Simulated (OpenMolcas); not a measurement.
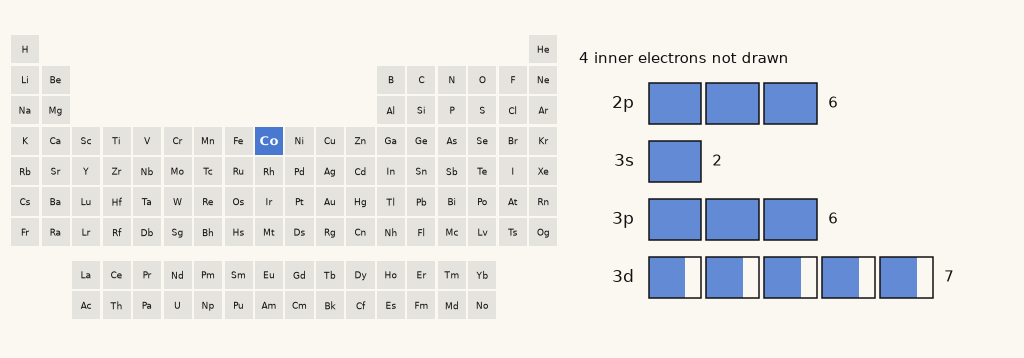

*Left, the place of cobalt in the periodic table; right, the outer shells of the leading configuration of the lowest level: a box for each of the 2l + 1 orbitals, shaded by the share of the shell that is filled, with the electron count at the right.*

**Run report: Co²⁺, multiconfigurational calculation (part 1 of 2)**

System: Co²⁺.
Method: state-averaged CASSCF, active space 7 electrons in the shell 3d, basis ANO-R0, X2C scalar Hamiltonian, spin-orbit coupling by RASSI with atomic mean-field integrals (OpenMolcas).

**Input**
```
&GATEWAY
Coord
1

Co 0.0 0.0 0.0
Basis=ANO-R0
Group=XYZ
NoMove
AngMom=0.0 0.0 0.0
AMFI
&SEWARD
&RASSCF
FileOrb=start.orb
Symmetry=1
Spin=4
nActEl=7 0 0
Inactive=3 6
Ras2=5 0
CIRoot=10 10 1
SDav=10
CIMx=300
Iter=120 100
PrWF=0.3
OrbListing=Nothing
MaxOrb=0
Atom
>>> COPY $Project.JobIph JOB001
&RASSCF
FileOrb=start.orb
Symmetry=1
Spin=2
nActEl=7 0 0
Inactive=3 6
Ras2=5 0
CIRoot=40 40 1
SDav=40
CIMx=300
Iter=120 100
PrWF=0.3
OrbListing=Nothing
MaxOrb=0
Atom
>>> COPY $Project.JobIph JOB002
&RASSI
NrOfJobIphs=2 10 40
1 2 3 4 5 6 7 8 9 10
1 2 3 4 5 6 7 8 9 10 11 12 13 14 15 16 17 18 19 20 21 22 23 24 25 26 27
28 29 30 31 32 33 34 35 36 37 38 39 40
IphNames
JOB001
JOB002
EJob
SpinOrbit
DIPRint=1.0
SOCoupling=1000.0
Subsets=2
MEES
Property=10
'ANGMOM' 1 'ANGMOM' 2 'ANGMOM' 3 'MLTPL  1' 1 'MLTPL  1' 2 'MLTPL  1' 3
'AMFI' 1 'AMFI' 2 'AMFI' 3 'MLTPL  2' 6
SOProperty=3
'ANGMOM' 1 'ANGMOM' 2 'ANGMOM' 3
```

The file start.orb holds starting orbitals from an earlier step. A driver script formed the levels outside the program, from RASSI's spin-orbit matrix and the active-space energies, averaged over the components of each term or state.

Launched with:
```bash
OMP_NUM_THREADS=1 MOLCAS_MEM=2252 MOLCAS_PROJECT=a pymolcas a.inp > a.log  # once for each step of the input, in one work folder
```

**The program's output (extracts)**
```
--- SEWARD ---
Basis set label: CO.ANO-R...4S2P1D.

      Electronic valence basis set:
      ------------------
      Associated Effective Charge  27.000000 au
      Associated Actual Charge     27.000000 au
      Nuclear Model: Finite nucleus - Gaussian distribution
        Gaussian exponent, Xi/bohr**(-2):  2.87167E+08

      Shell  nPrim  nBasis  Cartesian Spherical Contaminant
         s      20       4        X
         p      12       2        X
         d       9       1                 X
                  Relativistic X2C integrals
                  Atomic mean-field integrals
--- RASSCF ---
Wave function specifications:
      -----------------------------

      Number of closed shell electrons          18
      Number of electrons in active shells       7
      Max number of holes in RAS1 space          0
      Max nr of electrons in RAS3 space          0
      Number of inactive orbitals                9
      Number of active orbitals                  5
      Number of secondary orbitals               1
      Spin quantum number                      1.5
      State symmetry                             1
Orbital specifications:
      -----------------------

      Symmetry species                           1   2
                                                ag  au
      Frozen orbitals                            0   0
      Inactive orbitals                          3   6
      Active orbitals                            5   0
      RAS1 orbitals                              0   0
      RAS2 orbitals                              5   0
      RAS3 orbitals                              0   0
      Secondary orbitals                         1   0
      Deleted orbitals                           0   0
      Number of basis functions                  9   6
      Number of CSFs                            10
      Number of root(s) required                10
      Iter CI   SX   CI       RASSCF       Energy    max ROT     max BLB   max BLB  Level Ln srch  Step   QN
          iter iter root      energy       change     param      element    value   shift minimum  type update
 Nr of preliminary CI iterations:   1
      Total energies have been shifted. Add                -1000.00 au
        1   1    2    0  -391.01501751    0.00E+00  -4.51E-09    2   9 1 -3.23E-07   0.00   0.00    SX    NO
        2   1    1    0  -391.01501751   -9.09E-13   0.00E+00    2   9 1 -3.52E-09   0.00   0.00    SX    NO
        3   1    1    0  -391.01501751   -2.27E-13   0.00E+00    2   9 1 -3.52E-09   0.00   0.00    SX    NO
        4   1    1    0  -391.01501751    6.82E-13   0.00E+00    2   9 1 -3.52E-09   0.00   0.00    SX    NO
      Convergence after  4 iterations
        5   1    1    0  -391.01501751   -2.27E-13   0.00E+00    2   9 1 -3.52E-09   0.00   0.00    SX    NO
      Natural orbitals and occupation numbers for root  1
      sym 1:   1.095274   1.904726   1.904726   1.095274   1.000000
      Natural orbitals and occupation numbers for root  2
      sym 1:   1.000000   1.145343   1.854657   1.854657   1.145343
      Natural orbitals and occupation numbers for root  3
      sym 1:   1.766387   1.766387   1.233613   1.233613   1.000000
::    RASSCF root number  1 Total energy:  -1391.03950132
::    RASSCF root number  2 Total energy:  -1391.03950132
::    RASSCF root number  3 Total energy:  -1391.03950132
::    RASSCF root number  4 Total energy:  -1391.03950132
::    RASSCF root number  5 Total energy:  -1391.03950132
::    RASSCF root number  6 Total energy:  -1391.03950132
::    RASSCF root number  7 Total energy:  -1391.03950132
::    RASSCF root number  8 Total energy:  -1390.95788860
::    RASSCF root number  9 Total energy:  -1390.95788860
::    RASSCF root number 10 Total energy:  -1390.95788860
--- RASSCF ---
Wave function specifications:
      -----------------------------

      Number of closed shell electrons          18
      Number of electrons in active shells       7
      Max number of holes in RAS1 space          0
      Max nr of electrons in RAS3 space          0
      Number of inactive orbitals                9
      Number of active orbitals                  5
      Number of secondary orbitals               1
      Spin quantum number                      0.5
      State symmetry                             1
Orbital specifications:
      -----------------------

      Symmetry species                           1   2
                                                ag  au
      Frozen orbitals                            0   0
      Inactive orbitals                          3   6
      Active orbitals                            5   0
      RAS1 orbitals                              0   0
      RAS2 orbitals                              5   0
      RAS3 orbitals                              0   0
      Secondary orbitals                         1   0
      Deleted orbitals                           0   0
      Number of basis functions                  9   6
      Number of CSFs                            40
      Number of root(s) required                40
      Iter CI   SX   CI       RASSCF       Energy    max ROT     max BLB   max BLB  Level Ln srch  Step   QN
          iter iter root      energy       change     param      element    value   shift minimum  type update
 Nr of preliminary CI iterations:   1
      Total energies have been shifted. Add                -1000.00 au
        1   1    1    0  -390.89751977    0.00E+00   0.00E+00    2   9 1 -3.52E-09   0.00   0.00    SX    NO
        2   1    1    0  -390.89751977    0.00E+00   0.00E+00    2   9 1 -3.52E-09   0.00   0.00    SX    NO
        3   1    1    0  -390.89751977   -4.55E-13   0.00E+00    2   9 1 -3.52E-09   0.00   0.00    SX    NO
        4   1    1    0  -390.89751977   -2.05E-12   0.00E+00    2   9 1 -3.52E-09   0.00   0.00    SX    NO
      Convergence after  4 iterations
        5   1    1    0  -390.89751977    2.50E-12   0.00E+00    2   9 1 -3.52E-09   0.00   0.00    SX    NO
      Natural orbitals and occupation numbers for root  1
      sym 1:   1.301344   1.453434   1.310806   1.526047   1.408369
      Natural orbitals and occupation numbers for root  2
      sym 1:   1.305740   1.301945   1.527129   1.460461   1.404726
      Natural orbitals and occupation numbers for root  3
      sym 1:   1.467901   1.282756   1.407208   1.534497   1.307638
::    RASSCF root number  1 Total energy:  -1390.95783195
::    RASSCF root number  2 Total energy:  -1390.95783195
::    RASSCF root number  3 Total energy:  -1390.95783195
::    RASSCF root number  4 Total energy:  -1390.95783195
::    RASSCF root number  5 Total energy:  -1390.95783195
::    RASSCF root number  6 Total energy:  -1390.95783195
::    RASSCF root number  7 Total energy:  -1390.95783195
::    RASSCF root number  8 Total energy:  -1390.95783195
::    RASSCF root number  9 Total energy:  -1390.95783195
::    RASSCF root number 10 Total energy:  -1390.93062771
::    RASSCF root number 11 Total energy:  -1390.93062771
::    RASSCF root number 12 Total energy:  -1390.93062771
::    RASSCF root number 13 Total energy:  -1390.93062771
::    RASSCF root number 14 Total energy:  -1390.93062771
::    RASSCF root number 15 Total energy:  -1390.93062771
::    RASSCF root number 16 Total energy:  -1390.93062771
::    RASSCF root number 17 Total energy:  -1390.93062771
::    RASSCF root number 18 Total energy:  -1390.93062771
::    RASSCF root number 19 Total energy:  -1390.93062771
::    RASSCF root number 20 Total energy:  -1390.93062771
::    RASSCF root number 21 Total energy:  -1390.93062771
::    RASSCF root number 22 Total energy:  -1390.93062771
::    RASSCF root number 23 Total energy:  -1390.93062771
::    RASSCF root number 24 Total energy:  -1390.92127063
::    RASSCF root number 25 Total energy:  -1390.92127063
::    RASSCF root number 26 Total energy:  -1390.92127063
::    RASSCF root number 27 Total energy:  -1390.92127063
::    RASSCF root number 28 Total energy:  -1390.92127063
::    RASSCF root number 29 Total energy:  -1390.84901498
::    RASSCF root number 30 Total energy:  -1390.84901498
```

(Continued in part 2.) Outcome of the run: converged.

Cost: the OpenMolcas run behind this took 16 s on one thread of Arm Neoverse V1. The host was shared, so the time is rough.
